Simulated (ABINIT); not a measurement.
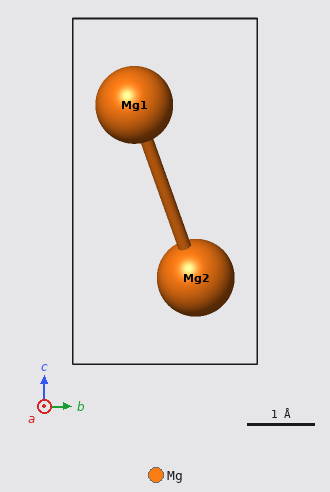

Fig. 1: The input geometry (ball-and-stick view of the cell of the calculation, along the a axis; atoms are numbered from 1 in the order of the input). An atom can appear more than once, as a periodic image. Near neighbours in the periodic cell (some may lie outside the picture): Mg has 12 Mg at 3.20 to 3.21 Å.

## Positron calculation of Mg (part 1 of 2)

The run: positron calculation of Mg (P6₃/mmc, 2 atoms in the cell). Method and program: Kohn-Sham DFT of a periodic cell, LDA, JTH PAW LDA v2.0, no spin polarisation (ABINIT 10.8.3).

The structure derives from an entry of the Crystallography Open Database.

### Input file
```
# Datasets
ndtset 2

# Pseudopotentials
pp_dirpath "./"
pseudos "Mg.LDA_PW-JTH.xml"

# Structure
acell 6.0646980518 6.0646980518 9.8460400271
rprim
     1.0000000000     0.0000000000     0.0000000000
    -0.5000000000     0.8660254038     0.0000000000
     0.0000000000     0.0000000000     1.0000000000
ntypat 1
znucl 12
natom 2
typat 1 1
xred
            2/3            1/3            3/4
            1/3            2/3            1/4

# Plane-wave basis
ecut 14.0
pawecutdg 28.0

# Exchange and correlation
ixc 7

# SCF cycle
nstep 80

# Output
iomode 3
prteig 0
prtebands 0
prtwf 0

# Dataset 1: electrons
kptopt1 1
ngkpt1 7 7 4
nshiftk1 1
shiftk1 0.0 0.0 0.0
nband1 14
occopt1 6
tsmear1 0.00499791
tolvrs1 1.0e-10
prtden1 1

# Dataset 2: positron in the electrons' density
positron2 1
ixcpositron2 1
getden2 1
kptopt2 0
nkpt2 1
kpt2 0.0 0.0 0.0
nband2 1
occopt2 2
occ2 1.0
posocc2 1.0
toldfe2 1.0e-7
nline2 10
nnsclo2 2
optforces2 0
optstress2 0
prtden2 0
```

Hardware: 1 thread of AMD EPYC (Zen 3), 192 GiB of memory available, shared host.

Command:
```bash
abinit run.abi > log 2>&1
```

### Log
```
.Version 10.8.3 of ABINIT
 DATASET    1 : space group P6_3/m m c (#194); Bravais hP (primitive hexag.)
================================================================================
 Values of the parameters that define the memory need for DATASET  1.
     intxc =       0    ionmov =       0      iscf =      17    lmnmax =       8
     lnmax =       4     mgfft =      36  mpssoang =       2    mqgrid =    3001
     natom =       2  nloc_mem =       2    nspden =       1   nspinor =       1
    nsppol =       1      nsym =      24    n1xccc =       1    ntypat =       1
    occopt =       6   xclevel =       1
       mpw =         795          nfft =       20736          nkpt =          24
 PAW method is used; the additional fine FFT grid is defined by:
   mgfftf=        48    nfftf =     43200
================================================================================
================================================================================

 DATASET    2 : space group P6_3/m m c (#194); Bravais hP (primitive hexag.)
================================================================================
 Values of the parameters that define the memory need for DATASET  2.
     intxc =       0    ionmov =       0      iscf =      17    lmnmax =       8
     lnmax =       4     mgfft =      36  mpssoang =       2    mqgrid =    3001
     natom =       2  nloc_mem =       2    nspden =       1   nspinor =       1
    nsppol =       1      nsym =      24    n1xccc =       1    ntypat =       1
    occopt =       2   xclevel =       1
       mpw =         393          nfft =       20736          nkpt =           1
 PAW method is used; the additional fine FFT grid is defined by:
   mgfftf=        48    nfftf =     43200
================================================================================
================================================================================

--------------------------------------------------------------------------------
------------- Echo of variables that govern the present computation ------------
--------------------------------------------------------------------------------
 -outvars: echo values of preprocessed input variables --------
            acell      6.0646980518E+00  6.0646980518E+00  9.8460400271E+00 Bohr
              amu      2.43050000E+01
             ecut      1.40000000E+01 Hartree
           getden1          0
           getden2          1
              ixc           7
           jdtset        1    2
           kptopt1          1
           kptopt2          0
         kptrlatt        7    0    0      0    7    0      0    0    4
          kptrlen1     3.93841601E+01
          kptrlen2     3.00000000E+01
            natom           2
            nband1         14
            nband2          1
           ndtset           2
            ngfft          24      24      36
          ngfftdg          30      30      48
             nkpt1         24
             nkpt2          1
            nline1          4
            nline2         10
           nnsclo1          0
           nnsclo2          2
            nstep          80
             nsym          24
           ntypat           1
           occopt1          6
           occopt2          2
        optforces1          2
        optforces2          0
        optstress1          1
        optstress2          0
        pawecutdg      2.80000000E+01 Hartree
         positron1          0
         positron2          1
           prtden1          1
           prtden2          0
        prtebands           0
           prteig           0
            prtwf           0
            rprim      1.0000000000E+00  0.0000000000E+00  0.0000000000E+00
                      -5.0000000000E-01  8.6602540380E-01  0.0000000000E+00
                       0.0000000000E+00  0.0000000000E+00  1.0000000000E+00
           shiftk1     0.00000000E+00  0.00000000E+00  0.00000000E+00
           shiftk2     5.00000000E-01  5.00000000E-01  5.00000000E-01
          spgroup         194
           toldfe1     0.00000000E+00 Hartree
           toldfe2     1.00000000E-07 Hartree
           tolvrs1     1.00000000E-10
           tolvrs2     0.00000000E+00
           tsmear1     4.99791000E-03 Hartree
           tsmear2     1.00000000E-02 Hartree
            typat      1  1
           useylm           1
           xangst      1.6046499989E+00  9.2644510885E-01  3.9077249973E+00
                       4.0433995251E-17  1.8528902177E+00  1.3025749991E+00
            xcart      3.0323490259E+00  1.7507275264E+00  7.3845300203E+00
                       7.6409177200E-17  3.5014550528E+00  2.4615100068E+00
             xred      6.6666666667E-01  3.3333333333E-01  7.5000000000E-01
                       3.3333333333E-01  6.6666666667E-01  2.5000000000E-01
            znucl       12.00000

================================================================================

 chkinp: Checking input parameters for consistency, jdtset=   1.

 chkinp: Checking input parameters for consistency, jdtset=   2.

================================================================================
== DATASET  1 ==================================================================

--- !DatasetInfo
iteration_state: {dtset: 1, }
dimensions: {natom: 2, nkpt: 24, mband: 14, nsppol: 1, nspinor: 1, nspden: 1, mpw: 795, }
cutoff_energies: {ecut:  14.0, pawecutdg:  28.0, }
electrons: {nelect:   2.00000000E+01, charge:   0.00000000E+00, occopt:   6.00000000E+00, tsmear:   4.99791000E-03, }
meta: {optdriver: 0, ionmov: 0, optcell: 0, iscf: 17, paral_kgb: 0, }
...

 Exchange-correlation functional for the present dataset will be:
  LDA: Perdew-Wang 92 LSD fit to Ceperley-Alder data - ixc=7
  J.P.Perdew and Y.Wang, PRB 45, 13244 (1992)

 Real(R)+Recip(G) space primitive vectors, cartesian coordinates (Bohr,Bohr^-1):
 R(1)=  6.0646981  0.0000000  0.0000000  G(1)=  0.1648887  0.0951985  0.0000000
 R(2)= -3.0323490  5.2521826  0.0000000  G(2)=  0.0000000  0.1903970  0.0000000
 R(3)=  0.0000000  0.0000000  9.8460400  G(3)=  0.0000000  0.0000000  0.1015637
 Unit cell volume ucvol=  3.1362494E+02 bohr^3
 Angles (23,13,12)=  9.00000000E+01  9.00000000E+01  1.20000000E+02 degrees

 Coarse grid specifications (used for wave-functions):

 getcut: wavevector=  0.0000  0.0000  0.0000  ngfft=  24  24  36
         ecut(hartree)=     14.000   => boxcut(ratio)=   2.17076

 Fine grid specifications (used for densities):

 getcut: wavevector=  0.0000  0.0000  0.0000  ngfft=  30  30  48
         ecut(hartree)=     28.000   => boxcut(ratio)=   2.04661

--- Pseudopotential description ------------------------------------------------
- pspini: atom type   1  psp file is ./Mg.LDA_PW-JTH.xml
 Pseudopotential format is: paw10
 basis_size (lnmax)=  4 (lmn_size=  8), orbitals=   0   0   1   1
 Spheres core radius: rc_sph= 1.90157919
 Shapefunction is SIN type: shapef(r)=[sin(pi*r/rshp)/(pi*r/rshp)]**2
 Radius for shape functions =  1.70710089
 Compensation charge density is not taken into account in XC energy/potential

   4.34606995E+02                                ecore*ucvol(ha*bohr**3)
--------------------------------------------------------------------------------

================================================================================

--- !BeginCycle
iteration_state: {dtset: 1, }
solver: {iscf: 17, nstep: 80, nline: 4, wfoptalg: 10, }
tolerances: {tolvrs: 1.00E-10, }
...

     iter   Etot(hartree)      deltaE(h)  residm     nres2
 ETOT  1  -126.32955488458    -1.263E+02 5.439E+00 3.630E-01
 ETOT  2  -126.97372859014    -6.442E-01 9.989E-03 2.902E-02
 ETOT  3  -126.97386986656    -1.413E-04 1.895E-03 6.868E-03
 ETOT  4  -126.97391937406    -4.951E-05 1.173E-04 1.002E-04
 ETOT  5  -126.97391902868     3.454E-07 2.354E-04 2.358E-05
 ETOT  6  -126.97391890880     1.199E-07 6.185E-05 3.253E-07
 ETOT  7  -126.97391890601     2.789E-09 1.146E-04 7.993E-09
 ETOT  8  -126.97391890603    -1.518E-11 2.115E-05 1.180E-10
 ETOT  9  -126.97391890603    -4.434E-12 3.467E-05 6.862E-12

 At SCF step    9       nres2   =  6.86E-12 < tolvrs=  1.00E-10 =>converged.

 Cartesian components of stress tensor (hartree/bohr^3)
  sigma(1 1)=  1.37678366E-04  sigma(3 2)=  0.00000000E+00
  sigma(2 2)=  1.37678366E-04  sigma(3 1)=  0.00000000E+00
  sigma(3 3)=  3.55103610E-05  sigma(2 1)=  0.00000000E+00

--- !ResultsGS
iteration_state: {dtset: 1, }
comment   : Summary of ground state results
lattice_vectors:
- [  6.0646981,   0.0000000,   0.0000000, ]
- [ -3.0323490,   5.2521826,   0.0000000, ]
- [  0.0000000,   0.0000000,   9.8460400, ]
lattice_lengths: [   6.06470,    6.06470,    9.84604, ]
lattice_angles: [ 90.000,  90.000, 120.000, ] # degrees, (23, 13, 12)
lattice_volume:   3.1362494E+02
convergence: {deltae: -4.434E-12, res2:  6.862E-12, residm:  3.467E-05, diffor: null, }
etotal    :  -1.26973919E+02
entropy   :   0.00000000E+00
fermie    :   1.51217582E-01
cartesian_stress_tensor: # hartree/bohr^3
- [  1.37678366E-04,   0.00000000E+00,   0.00000000E+00, ]
- [  0.00000000E+00,   1.37678366E-04,   0.00000000E+00, ]
- [  0.00000000E+00,   0.00000000E+00,   3.55103610E-05, ]
pressure_GPa:  -3.0487E+00
xred      :
- [  6.6667E-01,   3.3333E-01,   7.5000E-01, Mg]
- [  3.3333E-01,   6.6667E-01,   2.5000E-01, Mg]
cartesian_forces: # hartree/bohr
- [ -2.21993346E-29,   6.53656381E-28,  -4.27304597E-31, ]
- [  2.21993346E-29,  -6.53656381E-28,   4.27304597E-31, ]
force_length_stats: {min:   6.54033377E-28, max:   6.54033377E-28, mean:   6.54033377E-28, }
...

 Integrated electronic density in atomic spheres:
 ------------------------------------------------
 Atom  Sphere_radius  Integrated_density
    1        1.90158          8.22605955
    2        1.90158          8.22605955

================================================================================

 ----iterations are completed or convergence reached----

 Mean square residual over all n,k,spin=   28.095E-08; max=  34.667E-06
 reduced coordinates (array xred) for    2 atoms
       0.666666666667      0.333333333333      0.750000000000
       0.333333333333      0.666666666667      0.250000000000
 rms dE/dt=  2.1173E-27; max dE/dt=  4.5775E-27; dE/dt below (all hartree)
    1       0.000000000000     -0.000000000000      0.000000000000
    2      -0.000000000000      0.000000000000     -0.000000000000

 cartesian coordinates (angstrom) at end:
    1      1.60464999892158     0.92644510884915     3.90772499733401
    2      0.00000000000000     1.85289021769831     1.30257499911134

 cartesian forces (hartree/bohr) at end:
    1     -0.00000000000000     0.00000000000000    -0.00000000000000
    2      0.00000000000000    -0.00000000000000     0.00000000000000
 frms,max,avg= 3.7760635E-28 6.5365638E-28   0.000E+00  0.000E+00  0.000E+00 h/b
```
